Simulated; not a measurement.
## GaP (F-43m): band gap by G0W0 on PBE

Wanted: the gap of GaP (F-43m) with a many-body correction, and the time that it takes.

Method: PBE, then G0W0 on it, plane waves, PAW.

**The experiments to reproduce.**

- Gap 2.25 ± 0.04 eV: optical gap from Tauc plot (fundamental, indirect); spectroscopic ellipsometry, Tauc-Lorentz fit and Tauc plot; 300 K; film (GaP layer on Si reference sample) on Si (“Assessment of GaPSb/Si tandem material association properties for photoelectrochemical cells”, 2020, arxiv:2002.02774).

## (1) The structure

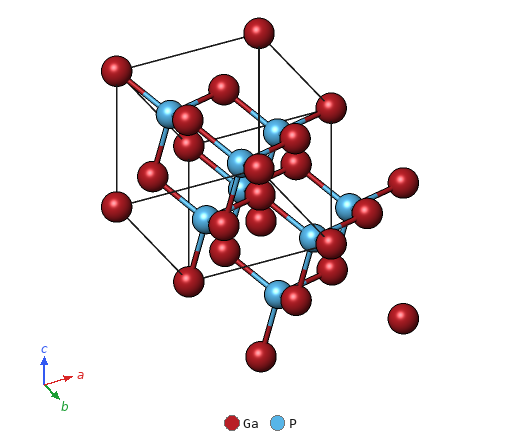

The cell as given, from a free direction (gallium red, phosphorus blue). 1×2×1 cells are drawn. This picture shows the conventional cell, with its axes. Bonds to atoms that aren't drawn are left out. Some periodic images of atoms are drawn too.

The cell and positions come from the Crystallography Open Database and are kept as given unless a step says otherwise.

## (2) Bands along the symmetry lines

Levels along a band path and on the mesh show where this functional puts the band edges.

This step: DFT, PBE, plane waves, PAW; PAW set soft_1.

input.yaml reads:

```yaml
crystal:
  lattice:
    - [0.0, 2.72525, 2.72525]
    - [2.72525, 0.0, 2.72525]
    - [2.72525, 2.72525, 0.0]
  atoms:
    - { symbol: Ga, position: [0.0, 0.0, 0.0] }
    - { symbol: P, position: [0.25, 0.25, 0.25] }
kpoints:
  mp_grid: { grid: [8, 8, 8] }
  band_path:
    path:
      - [[0.0, 0.0, 0.0], [-0.5, -0.5, 0.0], [-0.375, -0.375, 0.25]]
      - [[-0.375, 0.0, 0.375], [0.0, 0.0, 0.0], [0.0, 0.0, 0.5], [-0.5, -0.25, 0.25], [-0.5, -0.5, 0.0]]
    npoints: 10
hamiltonian:
  xc: pbe
  pseudopotentials: { kind: paw, paw: { folder: soft_1 } }
scf:
  occupations: { method: fermi_dirac, width: 0.02 }
  n_extra_bands: 4
output:
  eigenvalues: true
  write_density: true
  write_potential: true
  elf: true
  volumetric_format: npy
```

The run is started by

```
$ dft run input.yaml --threads 3 --pin off --max-ram 92160MiB --backend cuda --events-out ev --progress --plain --runs-dir out --devices 1 --max-vram 13GiB
```

Numbers of over 12 decimals in the logs are rounded to 6 here.

Log:

```text
scf.n_extra_bands = 4 over 9 filled bands (N_el = 18.0): the run solves 13 bands
GPUs: using 1 of 1 available (devices: 1).
Engine: dft, x86_64-unknown-linux-gnu
Pseudopotentials: kind: paw
Pseudopotential: Ga, paw, valence charge 13, recommended cutoff 420 eV (normal), soft_1/Ga.paw
Pseudopotential: P, paw, valence charge 5, recommended cutoff 420 eV (normal), soft_1/P.paw
Functional definition: PBE
  parameter kappa = 0.804
  parameter beta = 0.066725
  exchange = pbe_x(kappa = kappa, mu = beta*pi^2/3)
  correlation = pbe_c(beta = beta)
device memory: the entry about to start is reckoned to put 0.7 GiB on a device that reports 50.2 GiB free (of which the cap on the GPU budget leaves the run 13.0 GiB)
GPU FFT provider: cuFFT
GPU libraries: cuBLAS 13.8.2, cuFFT 12.4.0, cuSOLVER 12.3.4
Crystal: 2 atoms, lattice volume = 40.481 Å³
Basis set: ecut = 420 eV, 749 PW (Γ)
Bands: 13, of which v1, the nominal top of the filled ones, is band 9 counted from 1 (8 counted from 0)
Symmetry: 24 space group operations
Space group: F-43m (ITA 216), of the structure as read, at distance tolerance 3.4e-5 Å
k-points: 29 of 512 (time reversal used)
Non-local potential: Ga, projectors of the file, l = 0: 2, l = 1: 2, l = 2: 3, l = 3: 1
Non-local potential: P, projectors of the file, l = 0: 2, l = 1: 2, l = 2: 1
PAW form: soft (Blöchl's): semilocal exchange-correlation on the pseudo side does not see the compensation charge
PAW one-centre angular grid: Ga, 590 points (default); XC on 64 Gauss nodes
PAW one-centre angular grid: P, 110 points (default); XC on 64 Gauss nodes
Initial density: superposition of atomic densities (chi_scale 0.1, normalization cell, long waves kept (reshape's long-wave potential 0.00 eV rms))
Initial wavefunctions: pseudopotential atomic-orbital guess
GPU buffer pool allocated for 19683 grid points (all kernels)
GPU transforms: local potential and band sums: pruned to the plane-wave sphere, on 25×25×25
Functional: x = pbe(κ = 0.804, μ = 0.219515), c = pbe(β = 0.066725)
SCF iter   1: F=—  HF=-4539.700740 eV  |F-HF|=—  |Δ(HF+E_count)|=         —  Δρ=4.64e-2  dr2=7.00e-1  ethr=3.10e-3  ⟨swp⟩=6.7  Hψ=2653  notcnv=0
preconditioner: auto → none  [insulator: Δε(μ)=1.933 eV  Ē_g=15.339 eV  σ=0.020 eV  W_gap=1.00  n_scr=14 (ndim 8)  ℏωp=24.8 eV  f_vac=0.000  D(μ)=0.00/eV (n_scr^D=0)  ε∞_Penn≈3.6]
SCF iter   2: F=—  HF=-4539.559728 eV  |F-HF|=—  |Δ(HF+E_count)|=   1.41e-1  Δρ=2.16e-2  dr2=1.02e-1  ethr=3.10e-3  ⟨swp⟩=2.2  Hψ=767  notcnv=0
SCF iter   3: F=—  HF=-4539.556349 eV  |F-HF|=—  |Δ(HF+E_count)|=   3.38e-3  Δρ=5.64e-3  dr2=1.21e-2  ethr=5.67e-4  ⟨swp⟩=3.0  Hψ=755  notcnv=0
SCF iter   4: F=—  HF=-4539.553265 eV  |F-HF|=—  |Δ(HF+E_count)|=   3.08e-3  Δρ=2.20e-3  dr2=7.89e-4  ethr=6.73e-5  ⟨swp⟩=2.9  Hψ=796  notcnv=0
SCF iter   5: F=—  HF=-4539.552864 eV  |F-HF|=—  |Δ(HF+E_count)|=   4.01e-4  Δρ=4.56e-4  dr2=3.50e-5  ethr=4.38e-6  ⟨swp⟩=2.0  Hψ=748  notcnv=0
SCF iter   6: F=—  HF=-4539.552902 eV  |F-HF|=—  |Δ(HF+E_count)|=   3.74e-5  Δρ=3.79e-5  dr2=2.84e-7  ethr=1.95e-7  ⟨swp⟩=2.6  Hψ=589  notcnv=0
SCF iter   7: F=-4539.552902 eV  HF=-4539.552902 eV  |F-HF|=1.76e-8  |Δ(HF+E_count)|=   1.20e-7  Δρ=5.39e-6  dr2=9.88e-9  ethr=5.56e-10  ⟨swp⟩=4.9  Hψ=1646  notcnv=0
SCF 1 converged in 7 iterations: F = -4539.552902 eV  dr2 = 9.88e-9
  greatest PAW one-centre occupation: 0.994 electrons in one spin orbital (limit 2), on the Ga atom at site 0 (counted from 0), in its partial waves of l = 2
device memory: the entry about to start is reckoned to put 0.8 GiB on a device that reports 54.2 GiB free (of which the cap on the GPU budget leaves the run 13.0 GiB)
NSCF: frozen V_eff on 62 k-points, pencils in batches of 32, up to order 60
SCF converged after 7 iterations
Free energy (F): -4539.552902 eV
Harris-Foulkes:  -4539.552902 eV  (|F-HF|=1.76e-8)
Internal energy: -4539.552902 eV  (E = F + TS)
E sigma→0 (E₀):  -4539.552902 eV
Fermi energy:    7.883344 eV
--- Per-component energies (eV) ---
  E_band       = -58.443389
  E_kinetic    = 180.861340
  E_local      = -1675.840471  (includes V_loc(G=0)·N_el)
  E_nonlocal   = -60.085904
  E_hartree    = 1014.787695
  E_xc         = -136.379682
  E_vxc        = -117.212462  (∫ρ·V_xc dr)
  E_paw        = -2550.250725  (= ΣΔE_a)
  E_vpaw       = -415.738672  (= ΣTr[D̂ρ^β])
  E_aug_tail   = -0.000212  (compensation charges beyond the density's cutoff)
  E_ewald      = -1312.644944
  E_smearing   = -0.000000  (= −TS)
  E_closure    = 0.000000  (closes the sum)
  Σ components = -4539.552902   (vs F -4539.552902, Δ=0.00e0)
--- Band table (eV; the first three rows and the last of 29) ---
  k-point 0: bands = [... 5 lower, -5.4190, 7.0725, 7.0725, 7.0725, 8.9020, 10.9587, 10.9587, 10.9587]
  k-point 1: bands = [... 5 lower, -5.2164, 5.4454, 6.8428, 6.8428, 9.5253, 11.3078, 11.3078, 11.5402]
  k-point 2: bands = [... 5 lower, -4.6425, 3.1988, 6.4100, 6.4100, 9.2310, 11.8134, 11.8134, 13.4203]
  k-point 28: bands = [... 5 lower, -2.3606, 0.5274, 3.4983, 3.6532, 11.7736, 11.9366, 13.1761, 13.2186]
```

It took 13 s on 1 × NVIDIA H100 80GB HBM3 (shared by 6 runs) with 3 threads of AMD EPYC 7R13 (Zen 3), shared host; peak memory 0.89 GiB.

Numbers from this step:

```yaml
filled_bands: 9
gap: 1.603 eV
valence_top_at: Γ
conduction_bottom_at: k = (-0.450, -0.450, 0.000)
least_direct_gap: 1.830 eV
```

Over mesh and path the gap is 1.603 eV, from k = Γ to k = (-0.450, -0.450, 0.000). The least direct gap found is 1.830 eV, at k = Γ. On the 8×8×8 mesh alone the same run gives 1.642 eV, so that mesh misses an edge of PBE: 1.642 − 1.603 = +0.039 eV.

The electronic bands at the labelled points (eV, zero at the top of the highest nominally filled band):

```tsv
point	band 6	band 7	band 8	band 9	band 10	band 11	band 12	band 13
Γ	-12.49	0.00	0.00	0.00	1.83	3.89	3.89	3.89
X	-9.53	-6.75	-2.68	-2.68	1.65	1.82	10.58	10.58
U	-9.56	-6.54	-3.94	-2.25	2.19	4.80	8.23	8.26
jump to K	-9.56	-6.54	-3.94	-2.25	2.19	4.80	8.23	8.26
Γ	-12.49	0.00	0.00	0.00	1.83	3.89	3.89	3.89
L	-10.42	-6.63	-1.12	-1.12	1.67	4.72	4.72	8.28
W	-9.43	-6.54	-3.57	-3.42	4.70	4.86	6.10	6.15
X	-9.53	-6.75	-2.68	-2.68	1.65	1.82	10.58	10.58
```

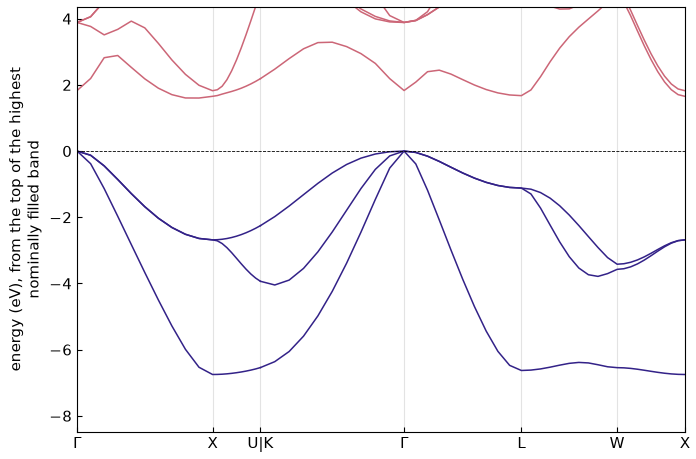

Electronic bands along the path; lines of filled and empty bands in two colours.

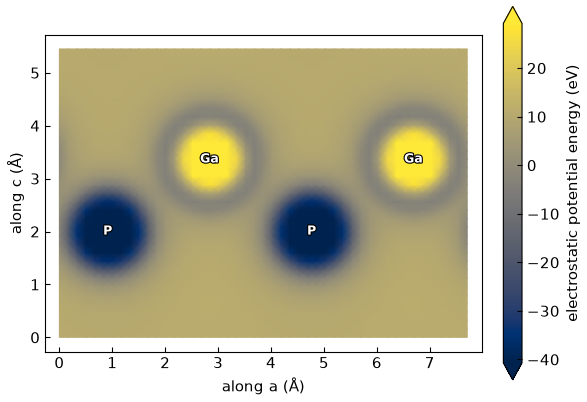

Electrostatic potential energy in the ac plane of a cell with a along [110], b along [-110] and c along [001] of the cube at fractional y = 0.000, with atoms of Ga and P within 0.2 Å of it. With pseudopotentials it is smooth inside the atoms' cores, unlike the true potential. The map starts off the cell's origin, so that atoms lie inside it.

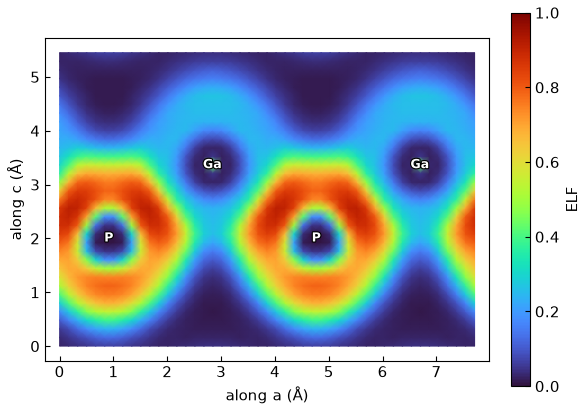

ELF in the ac plane of a cell with a along [110], b along [-110] and c along [001] of the cube at fractional y = 0.000, with atoms of Ga and P within 0.2 Å of it. It is the smooth field of the valence electrons, not physical close to the nuclei. The map starts off the cell's origin, so that atoms lie inside it.

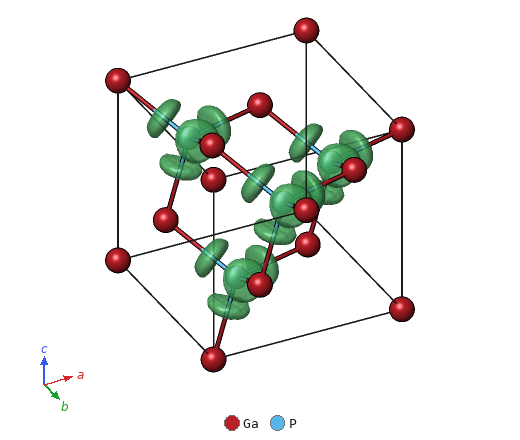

Surface of ELF = 0.82. Bonds to atoms that aren't drawn are left out.

## (3) G0W0 on the 8×8×8 mesh

G0W0 replaces the xc potential by a self-energy built once from the orbitals of the start. Levels are corrected in the window of bands that the input names, at points of the mesh.

This step: G0W0 on PBE, plane waves, PAW.

input.yaml reads:

```yaml
crystal:
  lattice:
    - [0.0, 2.72525, 2.72525]
    - [2.72525, 0.0, 2.72525]
    - [2.72525, 2.72525, 0.0]
  atoms:
    - { symbol: Ga, position: [0.0, 0.0, 0.0] }
    - { symbol: P, position: [0.25, 0.25, 0.25] }
kpoints:
  mp_grid: { grid: [8, 8, 8] }
hamiltonian:
  xc: pbe
  pseudopotentials: { kind: paw, source: dft }
scf:
  occupations: { method: fixed }
gw:
  n_empty_bands: 1089
  ecut_chi: 520
  qp_bands: [v2, c2]
  qp_kpoints: band_edges
  screening: { model: contour_deformation }
```

Log:

```text
GPUs: using 1 of 1 available (devices: 1).
[...]
GPU FFT provider: cuFFT
GPU libraries: cuBLAS 13.8.2, cuFFT 12.4.0, cuSOLVER 12.3.4
Crystal: 2 atoms, lattice volume = 40.481 Å³
Basis set: ecut = 1020 eV, 2975 PW (Γ)
Bands: 17, of which v1, the nominal top of the filled ones, is band 13 counted from 1 (12 counted from 0)
Symmetry: 24 space group operations
[...]
k-points: 29 of 512 (time reversal used)
[...]
GPU buffer pool allocated for 91125 grid points (all kernels)
[...]
SCF iter   1: F=—  HF=-9170.672709 eV  |F-HF|=—  |Δ(HF+E_count)|=         —  Δρ=3.84e-2  dr2=6.33e-1  ethr=3.10e-3  ⟨swp⟩=5.3  Hψ=2358  notcnv=0  defer=43
[...]
SCF iter   7: F=-9170.533660 eV  HF=-9170.533660 eV  |F-HF|=8.72e-9  |Δ(HF+E_count)|=   1.02e-6  Δρ=1.09e-5  dr2=2.52e-8  ethr=3.85e-10  ⟨swp⟩=8.8  Hψ=3240  notcnv=0
SCF 1 converged in 7 iterations: F = -9170.533660 eV  dr2 = 2.52e-8
[...]
NSCF: frozen V_eff on 29 k-points, pencils in batches of 32, up to order 68
the band table was solved once the SCF had ended and its energy, with any forces and stress, was formed, with the checks that follow a solve (3355 applications of the Hamiltonian). They found nothing against the state; the energy, forces and stress were not computed again (output.eigenvalues in the input reference)
[...]
NSCF: frozen V_eff on 29 k-points
G₀W₀ screening: q 1/29
[... further progress lines ...]
SCF converged after 7 iterations
Free energy (F): -9170.533660 eV
[...]
Internal energy: -9170.533660 eV  (E = F + TS)
E sigma→0 (E₀):  -9170.533660 eV
Fermi energy:    7.867803 eV
[...]
--- Band table (eV; the first three rows and the last of 29) ---
  k-point 0: bands = [... 9 lower, -4.6251, 7.8678, 7.8678, 7.8678, 9.6995, 11.7555, 11.7555, 11.7555]
  k-point 1: bands = [... 9 lower, -4.4223, 6.2410, 7.6383, 7.6383, 10.3229, 12.1046, 12.1046, 12.3370]
  k-point 2: bands = [... 9 lower, -3.8482, 3.9941, 7.2057, 7.2057, 10.0283, 12.6100, 12.6100, 14.2175]
  k-point 28: bands = [... 9 lower, -1.5657, 1.3219, 4.2939, 4.4488, 12.5700, 12.7346, 13.9735, 14.0136]
--- G₀W₀: contour deformation, 8 samples at zero and on the imaginary axis and 2 off it, 512 q-points, 1089 empty bands' worth ---
  eigenvalues of the whole cell's RPA ε∞ on this k-mesh (on a slab, of 1 + 4πα/V) = 10.5370, 10.5370, 10.5370; static W/v taken at q = 0 is 0.094903
  bands read: the sum over 1102 bands ends inside a degenerate multiplet in 4 slots, whose members it reads at an even weight; the widest, k=0: bands 1101 to 1103 (counted from 1) at 2/3 each
  gw.qp_kpoints: band_edges: 14 of 29 stored k-points solved, in 1 pass; an edge of the gap read off the rows below is read off those points alone
    valence top: of the k-points left out ik 10 came nearest to being solved in a further pass, in band 13 (counted from 1, as in the quasiparticle table): it holds the edge there only if its correction is more favourable than any solved in that band by at least 0.703 eV; those differ by 0.071 eV
    conduction bottom: of the k-points left out ik 19 came nearest to being solved in a further pass, in band 14 (counted from 1, as in the quasiparticle table): it holds the edge there only if its correction is more favourable than any solved in that band by at least 0.534 eV; those differ by 0.242 eV
    ik  band        ε_KS         Σx   Σc(E_QP)       V_xc       Z   E_QP_lin       E_QP  E_QP is
     0    12      7.8678   -17.0666     0.9388   -15.4009  0.7660     7.1357     7.1410  root
     0    13      7.8678   -17.0666     0.9388   -15.4009  0.7660     7.1357     7.1410  root
     0    14      9.6995   -10.9331    -4.2639   -15.2633  0.7797     9.7658     9.7657  root
     0    15     11.7555    -7.4896    -4.4675   -12.0217  0.7737    11.8201    11.8200  root
     1    12      7.6383   -16.8564     1.0016   -15.1237  0.7652     6.9015     6.9072  root
     1    13      7.6383   -16.8564     1.0016   -15.1237  0.7652     6.9015     6.9072  root
     1    14     10.3229   -10.0422    -4.2829   -14.3884  0.7765    10.3863    10.3862  root
     1    15     12.1046    -7.5989    -4.5866   -12.2534  0.7685    12.1726    12.1725  root
     2    12      7.2057   -16.6406     1.1677   -14.7261  0.7628     6.4523     6.4589  root
     2    13      7.2057   -16.6406     1.1677   -14.7261  0.7628     6.4523     6.4589  root
     2    14     10.0283    -9.3094    -4.1784   -13.5340  0.7814    10.0745    10.0745  root
     2    15     12.6100    -7.4655    -4.7642   -12.3001  0.7615    12.6805    12.6803  root
     3    12      6.8706   -16.5575     1.3116   -14.4842  0.7604     6.1016     6.1090  root
     3    13      6.8706   -16.5575     1.3116   -14.4842  0.7604     6.1016     6.1090  root
     3    14      9.6731    -9.3960    -4.0613   -13.4845  0.7837     9.7002     9.7002  root
     3    15     12.6552    -7.1380    -4.7332   -11.9290  0.7631    12.7132    12.7131  root
     4    12      6.7501   -16.5375     1.3645   -14.4058  0.7595     5.9751     5.9828  root
     4    13      6.7501   -16.5375     1.3645   -14.4058  0.7595     5.9751     5.9828  root
     4    14      9.5441    -9.4654    -4.0218   -13.5083  0.7843     9.5652     9.5652  root
     4    15     12.5842    -7.0251    -4.6900   -11.7667  0.7653    12.6358    12.6358  root
     5    12      7.2208   -16.5065     1.1299   -14.6379  0.7633     6.4757     6.4821  root
     5    13      7.2208   -16.5065     1.1299   -14.6379  0.7633     6.4757     6.4821  root
     5    14     10.8458    -9.5397    -4.3762   -14.0106  0.7707    10.9406    10.9405  root
     5    15     11.3713    -8.4472    -4.3157   -12.7231  0.7780    11.3315    11.3315  root
     8    12      5.7591   -16.1267     1.6109   -13.7601  0.7512     4.9939     5.0034  root
     8    13      6.4382   -16.3573     1.4784   -14.1050  0.7570     5.6558     5.6644  root
     8    14     10.4542    -9.3302    -4.1879   -13.5393  0.7775    10.4755    10.4755  root
     8    15     12.3483    -6.9824    -4.6332   -11.6259  0.7677    12.3586    12.3586  root
    11    12      6.5214   -15.9655     1.3260   -13.8942  0.7592     5.7686     5.7763  root
    11    13      7.5983   -16.9204     1.0326   -15.1507  0.7647     6.8552     6.8611  root
    11    14     10.8926    -9.8375    -4.4918   -14.4329  0.7700    10.9963    10.9961  root
    11    15     12.1765    -7.8789    -4.4414   -12.2855  0.7712    12.1417    12.1417  root
    12    12      6.1861   -16.1645     1.5694   -13.8211  0.7544     5.4031     5.4122  root
    12    13      6.1861   -16.1645     1.5694   -13.8211  0.7544     5.4031     5.4122  root
    12    14     10.0517    -7.6345    -3.9936   -11.6053  0.7864    10.0289    10.0289  root
    12    15     11.5923    -7.9076    -4.5462   -12.4520  0.7715    11.5904    11.5904  root
    17    12      5.4463   -16.0229     1.8938   -13.3359  0.7457     4.6412     4.6531  root
    17    13      5.4463   -16.0229     1.8938   -13.3359  0.7457     4.6412     4.6531  root
    17    14      9.5115    -7.5065    -3.8282   -11.2580  0.7905     9.4349     9.4348  root
    17    15     10.3931    -7.3470    -4.1247   -11.4188  0.7850    10.3402    10.3401  root
[...]
20    12      5.1853   -15.9728     2.0064   -13.1689  0.7419     4.3752     4.3879  root
    20    13      5.1853   -15.9728     2.0064   -13.1689  0.7419     4.3752     4.3879  root
    20    14      9.5234    -6.9408    -3.7924   -10.5950  0.7940     9.3854     9.3851  root
    20    15      9.6934    -7.9637    -3.9595   -11.8977  0.7861     9.6680     9.6680  root
    23    12      4.6760   -15.9528     2.1539   -13.0315  0.7332     3.8947     3.9088  root
    23    13      5.9345   -16.0053     1.6447   -13.5806  0.7526     5.1445     5.1545  root
    23    14     11.3267    -9.0470    -4.5222   -13.6297  0.7681    11.3873    11.3872  root
    23    15     12.1662    -6.6422    -4.5042   -11.1021  0.7729    12.1219    12.1218  root
    28    12      4.2939   -15.8316     2.4481   -12.5975  0.7236     3.4919     3.5080  root
    28    13      4.4488   -15.1063     2.2252   -12.1052  0.7310     3.6568     3.6729  root
    28    14     12.5700    -7.2911    -4.5740   -11.7846  0.7622    12.4896    12.4894  root
    28    15     12.7346    -8.8418    -5.3096   -14.3067  0.7380    12.8904    12.8899  root
```

The job ended after 12 min (1 × NVIDIA H100 80GB HBM3 (shared by 6 runs) with 3 threads; peak memory 9.3 GiB).

Numbers from this step:

```yaml
bands_summed: 1102
rpa_eps_infinity_on_this_mesh_eigenvalues: 10.54, 10.54, 10.54
plane_waves_in_the_screening_matrix: 1067
q_points_in_the_mesh: 512
g0w0_gap_over_the_corrected_points: 2.244 eV
k_of_the_valence_top: 0, 0, 0
k_of_the_conduction_bottom: 0, -0.5, -0.5
starting_gap_on_the_mesh: 1.644 eV
z_at_the_valence_top: 0.7660
z_at_the_conduction_bottom: 0.7940
least_direct_g0w0_gap_over_the_corrected_points: 2.625 eV
```

Over 14 of 29 irreducible mesh points the G0W0 gap is 2.244 eV, from k = Γ to k = (0.000, -0.500, -0.500). The PBE gap of this run on the mesh is 1.644 eV. Other states bound it: the two that bound the G0W0 gap lie 1.656 eV apart in PBE, so state for state the correction is 2.244 − 1.656 = +0.588 eV, while gap against gap it is 2.244 − 1.644 = +0.600 eV. The start of this run differs from the step before in files (soft_1 PAW and hard PAW) and plane-wave cutoff (420 eV and 1020 eV).

Labels follow the order of the start: v1 is the top filled band, c1 the lowest empty one; levels that stay degenerate share a row, the window can cut a multiplet, doubted levels are not marked in this list, bands outside the window were not corrected, and the list may be a part of the corrected levels. The levels before and after the correction (eV, zero at the valence-band top of each column):

```tsv
	conduction bottom	valence top
Kohn-Sham	1.64	0.00
G0W0	2.24	0.00
```

```tsv
	level	occupation	energy (eV)
Kohn-Sham	Γ v2-v1	2	0.000
Kohn-Sham	Γ c1	0	1.832
Kohn-Sham	Γ c2	0	3.888
Kohn-Sham	(0 -0.5 -0.5) v2-v1	2	-2.682
Kohn-Sham	(0 -0.5 -0.5) c1	0	1.656
Kohn-Sham	(0 -0.5 -0.5) c2	0	1.826
G0W0	Γ v2-v1	2	0.000
G0W0	Γ c1	0	2.625
G0W0	Γ c2	0	4.679
G0W0	(0 -0.5 -0.5) v2-v1	2	-2.753
G0W0	(0 -0.5 -0.5) c1	0	2.244
G0W0	(0 -0.5 -0.5) c2	0	2.527
```

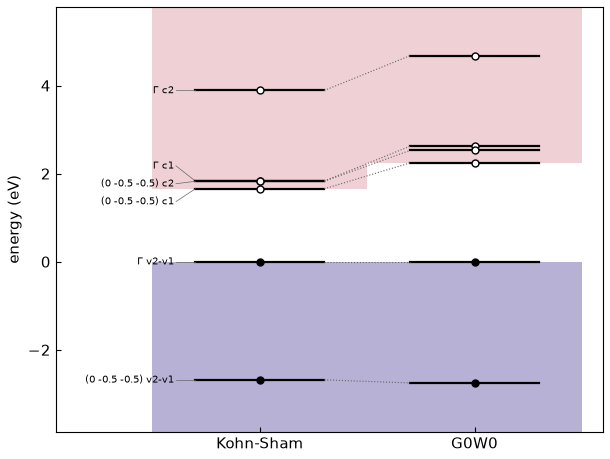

Levels before and after the correction. Shaded: valence and conduction bands. Filled marks are occupied levels, open marks empty ones.

The parts of the quasiparticle energy for the two states that bound the G0W0 gap, in eV on the run's own scale (QP = start + Σx + Σc − Vxc, with Σc at the quasiparticle energy):

```tsv
edge	k	band	start	Σx	Σc	Vxc	Z	QP
valence top	Γ	12	7.868	−17.067	0.939	−15.401	0.766	7.141
conduction bottom	(0.000, -0.500, -0.500)	14	9.523	−6.941	−3.792	−10.595	0.794	9.385
```

(Continued in part 2 of 2.)

[Paths, hosts, dates, memory and timing lines, banners, echoed tables and standing remarks are left out of the program output.]

[Logs are printed without paths, hosts, clocks, repeated set-up lines and the standing remarks that a program may print on its own settings, such as how far it seeks lower states.]

[Runs of the session that timed out or met a known fault of the program may be left out.]

[Cells called generated may have been cut or substituted from an entry of the Crystallography Open Database or the Materials Project.]

[Hosts, paths, dates, database ids (printed as entryN), source tags and the programs' standing remarks are cut or masked in the printed files.]

[Where an RPA ε∞ is given, it is that of the G0W0 mesh and is not shown converged in it. Names of k-points follow the symmetry that the program found, which can be lower than the space group named. Band edges on a path are those of the sampled points; other points can move an edge, and change direct to indirect where valleys lie close.]

[Hybrid gaps are those of their k-mesh and are not shown converged in it.]
